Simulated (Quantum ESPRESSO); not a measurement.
# CrPdO2: parallel and opposed starts

Aim: find out which collinear order of CrPdO2 costs least.

Calculated with Quantum ESPRESSO 7.5; PBE with U = 3.5 eV on Cr d (ortho-atomic projectors); plane waves with GBRV 1.5 PBE potentials, no spin-orbit coupling.

The experiments to compare with:

“Magnetic structure of the conductive triangular-lattice antiferromagnet PdCrO2” (2014, arxiv:1403.2804) reports for PdCrO2, delafossite, by single-crystal neutron diffraction, magnetic refinement (NaCl-flux-grown single crystal, zero field, 2 K): moment (ordered moment per Cr, 120-degree structure models (3) and (4)) 2.2 μB [model-dependent refined moment; no uncertainty given; coplanar and non-coplanar models …].

### Step 1. The starting structure

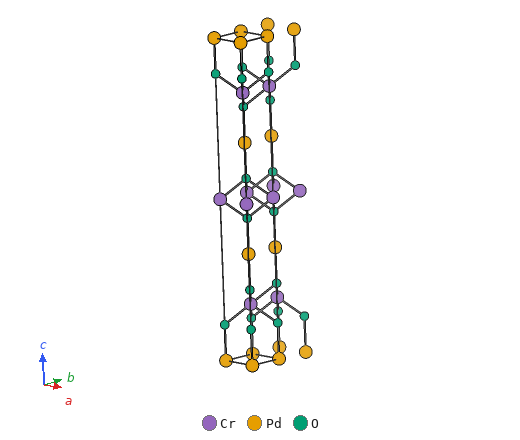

The starting structure, seen slightly off an axis (chromium purple, palladium orange, oxygen teal). 1×2×1 cells are drawn. This picture shows the conventional cell, with its axes. Some periodic images of atoms are drawn too.

Coordinates:

```cif
data_structure
_symmetry_space_group_name_H-M 'P 1'
_symmetry_Int_Tables_number 1
_cell_length_a 6.2548
_cell_length_b 6.2548
_cell_length_c 6.2548
_cell_angle_alpha 27.224
_cell_angle_beta 27.224
_cell_angle_gamma 27.224
_cell_volume 45.18
loop_
_atom_site_label
_atom_site_type_symbol
_atom_site_fract_x
_atom_site_fract_y
_atom_site_fract_z
_atom_site_occupancy
Cr1 Cr 0.50000 0.50000 0.50000 1
Pd2 Pd 0.00000 0.00000 0.00000 1
O3 O 0.88867 0.88867 0.88867 1
O4 O 0.11133 0.11133 0.11133 1
```

The cell comes from Materials Project 2023-11-01, a database of computed structures, and need not be the stable phase.

### Step 2. Start 1: ferro +

The signs are those of the starting moments on the seeded atoms, the atoms that are given a moment.

Contents of pw.in:

```
&CONTROL
  calculation = 'scf'
  prefix = 'pwscf'
  outdir = './tmp'
  pseudo_dir = './pseudo'
  disk_io = 'nowf'
/
&SYSTEM
  ibrav = 0
  celldm(1) = 8
  nat = 4
  ntyp = 3
  ecutwfc = 40
  ecutrho = 280
  nbnd = 31
  occupations = 'smearing'
  smearing = 'fd'
  degauss = 0.00367493
  nspin = 2
  starting_magnetization(1) = 0.2143
  starting_magnetization(2) = 0
  starting_magnetization(3) = 0
/
&ELECTRONS
  conv_thr = 8d-09
  electron_maxstep = 150
  mixing_beta = 0.3
/
ATOMIC_SPECIES
Cr     51.9961 cr_pbe_v1.5.uspp.F.UPF
Pd    106.4200 pd_pbe_v1.4.uspp.F.UPF
O      15.9990 o_pbe_v1.2.uspp.F.UPF
CELL_PARAMETERS alat
   0.3477229035402    0.2007579119502    1.4218766217815
  -0.3477229035402    0.2007579119502    1.4218766217815
   0.0000000000000   -0.4015158239240    1.4218766217815
ATOMIC_POSITIONS crystal
Cr      0.5000000000    0.5000000000    0.5000000000
Pd      0.0000000000    0.0000000000    0.0000000000
O       0.8886740900    0.8886740900    0.8886740900
O       0.1113259100    0.1113259100    0.1113259100
K_POINTS automatic
10 10 10 0 0 0
HUBBARD {ortho-atomic}
U Cr-3d 3.5000
```

Command:

```console
$ OMP_NUM_THREADS=1 mpirun -n 4 pw.x -nk 4 -in pw.in > pw.out
```

The program printed:

```text
Program PWSCF v.7.5 starts

     Message from routine setup:
     using ibrav=0 with symmetry is DISCOURAGED, use correct ibrav instead

     K-points division:     npool     =       4
     Subspace diagonalization in iterative solution of the eigenvalue problem:

     G-vector sticks info
     --------------------
     sticks:   dense  smooth     PW     G-vecs:    dense   smooth      PW
     Sum        1415     817    285                24079    10449    2205

     Using Slab Decomposition

     bravais-lattice index     =            0
     lattice parameter (alat)  =       8.0000  a.u.
     unit-cell volume          =     304.9222 (a.u.)^3
     number of atoms/cell      =            4
     number of atomic types    =            3
     number of electrons       =        42.00
     number of Kohn-Sham states=           31
     kinetic-energy cutoff     =      40.0000  Ry
     charge density cutoff     =     280.0000  Ry
     scf convergence threshold =      8.0E-09
     mixing beta               =       0.3000
     number of iterations used =            8  plain     mixing
     Exchange-correlation= SLA  PW   PBE  PBE
                           (   1   4   3   4   0   0   0)
     Hubbard projectors: ortho-atomic
     Hubbard parameters of DFT+U (Dudarev formulation) in eV:
     U(Cr-3d) =  3.5000

     Internal variables: lda_plus_u =T, lda_plus_u_kind = 0

     Internal variables: orbital_resolved =F, hub_pot_fix =F, apply_U = F

     celldm(1)=   8.000000  celldm(2)=   0.000000  celldm(3)=   0.000000
     celldm(4)=   0.000000  celldm(5)=   0.000000  celldm(6)=   0.000000

     crystal axes: (cart. coord. in units of alat)
               a(1) = (   0.347723   0.200758   1.421877 )
               a(2) = (  -0.347723   0.200758   1.421877 )
               a(3) = (   0.000000  -0.401516   1.421877 )

     reciprocal axes: (cart. coord. in units 2 pi/alat)
               b(1) = (  1.437927  0.830187  0.234432 )
               b(2) = ( -1.437927  0.830187  0.234432 )
               b(3) = ( -0.000000 -1.660375  0.234432 )

     PseudoPot. # 1 for Cr read from file:
     cr_pbe_v1.5.uspp.F.UPF
     Pseudo is Ultrasoft + core correction, Zval = 14.0
     Generated by new atomic code, or converted to UPF format
     Using radial grid of  857 points,  6 beta functions with:
                l(1) =   0
                l(2) =   0
                l(3) =   1
                l(4) =   1
                l(5) =   2
                l(6) =   2
     Q(r) pseudized with  8 coefficients,  rinner =    0.950   0.950   0.950
                                                       0.950   0.950

     PseudoPot. # 2 for Pd read from file:
     pd_pbe_v1.4.uspp.F.UPF
     Pseudo is Ultrasoft + core correction, Zval = 16.0
     Generated by new atomic code, or converted to UPF format
     Using radial grid of  887 points,  6 beta functions with:
                l(1) =   0
                l(2) =   0
                l(3) =   1
                l(4) =   1
                l(5) =   2
                l(6) =   2
     Q(r) pseudized with  8 coefficients,  rinner =    1.130   1.130   1.130
                                                       1.130   1.130

     PseudoPot. # 3 for O  read from file:
     o_pbe_v1.2.uspp.F.UPF
     Pseudo is Ultrasoft + core correction, Zval =  6.0
     Generated by new atomic code, or converted to UPF format
     Using radial grid of  737 points,  5 beta functions with:
                l(1) =   0
                l(2) =   0
                l(3) =   1
                l(4) =   1
                l(5) =   2
     Q(r) pseudized with  8 coefficients,  rinner =    0.900   0.900   0.900
                                                       0.900   0.900

     atomic species   valence    mass     pseudopotential
     Cr               14.00    51.99610     Cr( 1.00)
     Pd               16.00   106.42000     Pd( 1.00)
     O                 6.00    15.99900     O ( 1.00)

     Starting magnetic structure
     atomic species   magnetization
     Cr              0.214
     Pd              0.000
     O               0.000

     12 Sym. Ops., with inversion, found

   Cartesian axes

     site n.     atom                  positions (alat units)
         1        Cr     tau(   1) = (   0.0000000  -0.0000000   2.1328149  )
         2        Pd     tau(   2) = (   0.0000000   0.0000000   0.0000000  )
         3        O      tau(   3) = (   0.0000000  -0.0000000   3.7907547  )
         4        O      tau(   4) = (   0.0000000  -0.0000000   0.4748751  )

     number of k points=   116  Fermi-Dirac smearing, width (Ry)=  0.0037

     Number of k-points >= 100: set verbosity='high' to print them.

     Dense  grid:    24079 G-vectors     FFT dimensions: (  64,  64,  64)

     Smooth grid:    10449 G-vectors     FFT dimensions: (  48,  48,  48)

     Check: negative core charge=   -0.000005
     Generating pointlists ...
     new r_m :   0.1921 (alat units)  1.5370 (a.u.) for type    1
     new r_m :   0.1959 (alat units)  1.5671 (a.u.) for type    2
     new r_m :   0.1921 (alat units)  1.5370 (a.u.) for type    3

     Initial potential from superposition of free atoms

     starting charge      40.5000, renormalised to      42.0000

     negative rho (up, down):  4.052E-02 4.022E-02

     STARTING HUBBARD OCCUPATIONS:

     =================== HUBBARD OCCUPATIONS ===================
     ------------------------ ATOM    1 ------------------------
     Tr[ns(  1)] (up, down, total) =   3.40000  0.00000  3.40000
     Atomic magnetic moment for atom   1 =   3.40000
     [... lines left out ...]
     Number of occupied Hubbard levels =    3.4000

     Atomic wfc used for Hubbard projectors are orthogonalized

     Starting wfcs are   30 randomized atomic wfcs +    1 random wfcs

     Self-consistent Calculation

     iteration #  1     ecut=    40.00 Ry     beta= 0.30
     Davidson diagonalization with overlap
     ethr =  1.00E-02,  avg # of iterations =  5.9

     =================== HUBBARD OCCUPATIONS ===================
     ------------------------ ATOM    1 ------------------------
     Tr[ns(  1)] (up, down, total) =   4.90174  2.56380  7.46554
     Atomic magnetic moment for atom   1 =   2.33794
     [... lines left out ...]
     Number of occupied Hubbard levels =    7.4655

     negative rho (up, down):  3.834E-02 3.879E-02

     total energy              =    -425.73072080 Ry
     estimated scf accuracy    <      30.75336126 Ry

     total magnetization       =     2.54 Bohr mag/cell
     absolute magnetization    =     2.66 Bohr mag/cell

     iteration #  2     ecut=    40.00 Ry     beta= 0.30
     Davidson diagonalization with overlap
     ethr =  1.00E-02,  avg # of iterations =  3.5

     negative rho (up, down):  3.971E-02 4.039E-02

     total energy              =    -436.38567876 Ry
     estimated scf accuracy    <      59.98860294 Ry

     total magnetization       =     0.20 Bohr mag/cell
     absolute magnetization    =     0.25 Bohr mag/cell

     iteration #  3     ecut=    40.00 Ry     beta= 0.30
     Davidson diagonalization with overlap
     ethr =  1.00E-02,  avg # of iterations =  4.8

     negative rho (up, down):  3.990E-02 4.061E-02

     total energy              =    -439.01585582 Ry
     estimated scf accuracy    <      13.97618056 Ry

     total magnetization       =     0.01 Bohr mag/cell
     absolute magnetization    =     0.53 Bohr mag/cell

     [... further iterations left out ...]

     iteration # 16     ecut=    40.00 Ry     beta= 0.30
     Davidson diagonalization with overlap
     ethr =  3.10E-09,  avg # of iterations =  2.0

     negative rho (up, down):  3.970E-02 4.419E-02

     total energy              =    -438.76554872 Ry
     estimated scf accuracy    <       0.00000225 Ry

     total magnetization       =     2.88 Bohr mag/cell
     absolute magnetization    =     3.21 Bohr mag/cell

     iteration # 17     ecut=    40.00 Ry     beta= 0.30
     Davidson diagonalization with overlap
     ethr =  3.10E-09,  avg # of iterations =  1.4

     negative rho (up, down):  3.969E-02 4.419E-02

     total energy              =    -438.76554889 Ry
     estimated scf accuracy    <       0.00000061 Ry

     total magnetization       =     2.88 Bohr mag/cell
     absolute magnetization    =     3.21 Bohr mag/cell

     iteration # 18     ecut=    40.00 Ry     beta= 0.30
     Davidson diagonalization with overlap
     ethr =  1.46E-09,  avg # of iterations =  1.3

     negative rho (up, down):  3.969E-02 4.419E-02

     total energy              =    -438.76554904 Ry
     estimated scf accuracy    <          8.8E-09 Ry

     total magnetization       =     2.88 Bohr mag/cell
     absolute magnetization    =     3.21 Bohr mag/cell

     iteration # 19     ecut=    40.00 Ry     beta= 0.30
     Davidson diagonalization with overlap
     ethr =  2.09E-11,  avg # of iterations =  2.0

     negative rho (up, down):  3.969E-02 4.419E-02

     Magnetic moment per site  (integrated on atomic sphere of radius R)
     atom   1 (R=0.192)  charge= 10.8856  magn=  2.4715
     atom   2 (R=0.196)  charge= 11.9987  magn= -0.0593
     atom   3 (R=0.192)  charge=  5.5018  magn= -0.0312
     atom   4 (R=0.192)  charge=  5.5018  magn= -0.0312

     End of self-consistent calculation

     =================== HUBBARD OCCUPATIONS ===================
     ------------------------ ATOM    1 ------------------------
     Tr[ns(  1)] (up, down, total) =   3.58576  0.57216  4.15793
     Atomic magnetic moment for atom   1 =   3.01360
     [... lines left out ...]
     Number of occupied Hubbard levels =    4.1579

     Number of k-points >= 100: set verbosity='high' to print the bands.

     the Fermi energy is    13.2331 ev

!    total energy              =    -438.76554909 Ry
     estimated scf accuracy    <          2.6E-09 Ry
     smearing contrib. (-TS)   =      -0.00067283 Ry
     internal energy E=F+TS    =    -438.76487626 Ry

     The total energy is F=E-TS. E is the sum of the following terms:
     one-electron contribution =    -159.56340702 Ry
     hartree contribution      =     106.07575938 Ry
     xc contribution           =     -68.58827856 Ry
     ewald contribution        =    -316.81187661 Ry
     Hubbard energy            =       0.12292655 Ry

     total magnetization       =     2.88 Bohr mag/cell
     absolute magnetization    =     3.21 Bohr mag/cell

     convergence has been achieved in  19 iterations

=------------------------------------------------------------------------------=
   JOB DONE.
=------------------------------------------------------------------------------=
```

Elapsed: 3.3 min, on 4 MPI ranks of AMD EPYC 7R43, shared host; peak memory 0.74 GiB.

Spin moment in the atom's sphere by atom:

```csv
atom,spin moment in the atom's sphere (μB)
Cr1,2.47
Pd2,-0.06
O3,-0.03
O4,-0.03
```

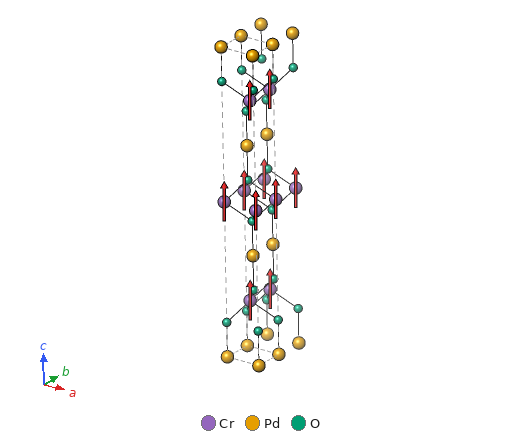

Spin moment in the atom's sphere as arrows, the longest 2.47 μB. Up and down stand for the sign. Arrows give size and sign along the axis of quantisation, drawn up and down the page. 1×2×1 conventional cells are drawn. Some periodic images of atoms are drawn too.

Read from the output:

- smearing term TS: 0.009154 eV
- magnetization: 2.878 μB
- absolute magnetization: 3.206 μB
- final state: ferromagnetic

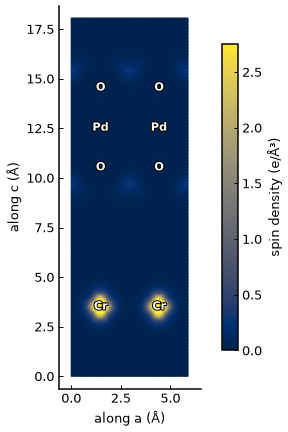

Spin density in the ac plane of the conventional cell at fractional y = 0.000, with atoms of Cr and Pd and O within 0.2 Å of it. The map starts off the cell's origin, so that atoms lie inside it.

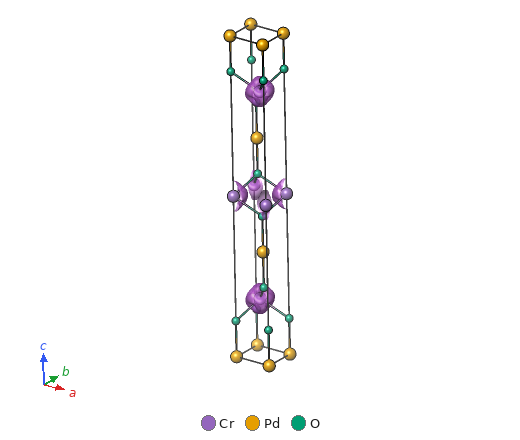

Surface of spin density = 0.34 e/Å³, which holds about 70 % of the integral of its size.

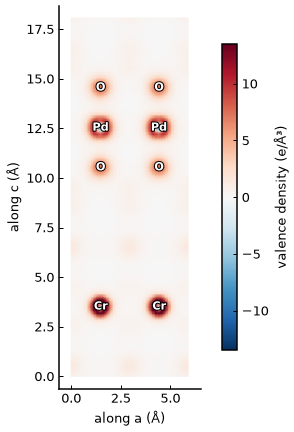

Valence density in the ac plane of the conventional cell at fractional y = 0.000, with atoms of Cr and Pd and O within 0.2 Å of it. It is the smooth field of the valence electrons, not physical close to the nuclei. The map starts off the cell's origin, so that atoms lie inside it.

### Step 3. Run 2, typed as antiferro q=(0,1/2,1/2) +−

This order needs a doubled cell of 8 atoms. The wavevector q is in fractions of the reciprocal vectors of the crystal's primitive cell, as the cells of these inputs are built from it; moments change sign between cells as cos(2π q·R).

Contents of pw.in:

```
&CONTROL
  calculation = 'scf'
  prefix = 'pwscf'
  outdir = './tmp'
  pseudo_dir = './pseudo'
  disk_io = 'nowf'
/
&SYSTEM
  ibrav = 0
  celldm(1) = 8
  nat = 8
  ntyp = 4
  ecutwfc = 40
  ecutrho = 280
  nbnd = 55
  occupations = 'smearing'
  smearing = 'fd'
  degauss = 0.00367493
  nspin = 2
  starting_magnetization(1) = 0.2143
  starting_magnetization(2) = -0.2143
  starting_magnetization(3) = 0
  starting_magnetization(4) = 0
/
&ELECTRONS
  conv_thr = 1.6d-08
  electron_maxstep = 150
  mixing_beta = 0.3
/
ATOMIC_SPECIES
Cr1    51.9961 cr_pbe_v1.5.uspp.F.UPF
Cr2    51.9961 cr_pbe_v1.5.uspp.F.UPF
Pd    106.4200 pd_pbe_v1.4.uspp.F.UPF
O      15.9990 o_pbe_v1.2.uspp.F.UPF
CELL_PARAMETERS alat
   0.3477229035402    0.2007579119502    1.4218766217815
  -0.6954458070804    0.4015158239003    2.8437532435629
  -0.3477229035402   -0.2007579119738    2.8437532435629
ATOMIC_POSITIONS crystal
Cr1     0.5000000000    0.0000000000    0.5000000000
Cr2     0.5000000000    0.5000000000    0.5000000000
Pd      0.0000000000    0.0000000000    0.0000000000
Pd      0.0000000000    0.5000000000    0.0000000000
O       0.8886740900    0.0000000000    0.8886740900
O       0.8886740900    0.5000000000    0.8886740900
O       0.1113259100    0.0000000000    0.1113259100
O       0.1113259100    0.5000000000    0.1113259100
K_POINTS automatic
10 5 10 0 0 0
HUBBARD {ortho-atomic}
U Cr1-3d 3.5000
U Cr2-3d 3.5000
```

The program printed:

```text
     [... lines left out ...]
Program PWSCF v.7.5 starts
     [... lines left out ...]
     number of atoms/cell      =            8
     [... lines left out ...]
     number of electrons       =        84.00
     number of Kohn-Sham states=           55
     kinetic-energy cutoff     =      40.0000  Ry
     charge density cutoff     =     280.0000  Ry
     scf convergence threshold =      1.6E-08
     [... lines left out ...]
      4 Sym. Ops., with inversion, found
     [... lines left out ...]
     number of k points=   156  Fermi-Dirac smearing, width (Ry)=  0.0037
     [... lines left out ...]
     iteration # 13     ecut=    40.00 Ry     beta= 0.30
     [... lines left out ...]
[key lines of the parts left out:]
total energy              =    -877.53634905 Ry
total magnetization       =    -0.01 Bohr mag/cell
```

Run time: 22 min. Hardware: 4 MPI ranks; peak memory 2.3 GiB.

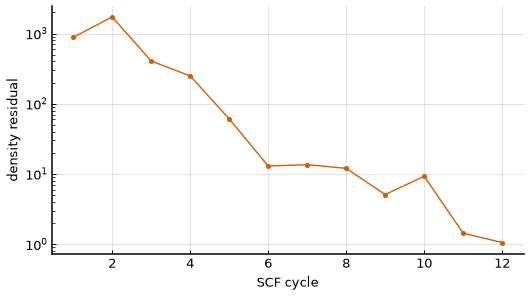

Residual by cycle in this run.

The run was cut off at its time limit.

After 12 cycles the residual stands at 1.1.

[end of part 1 of 2]

[Logs and program files are shortened in this print: banners, set-up blocks, solver, clock and traceback lines can be left out without a mark of their own.]

[Logs are printed without paths, hosts, clocks, repeated set-up lines and the standing remarks that a program may print on its own settings, such as how far it seeks lower states.]

[Hosts, paths, dates, database ids (printed as entryN), source tags and the programs' standing remarks are cut or masked in the printed files.]

[Where a cell is said to come from a database of computed structures, the database is the Materials Project.]
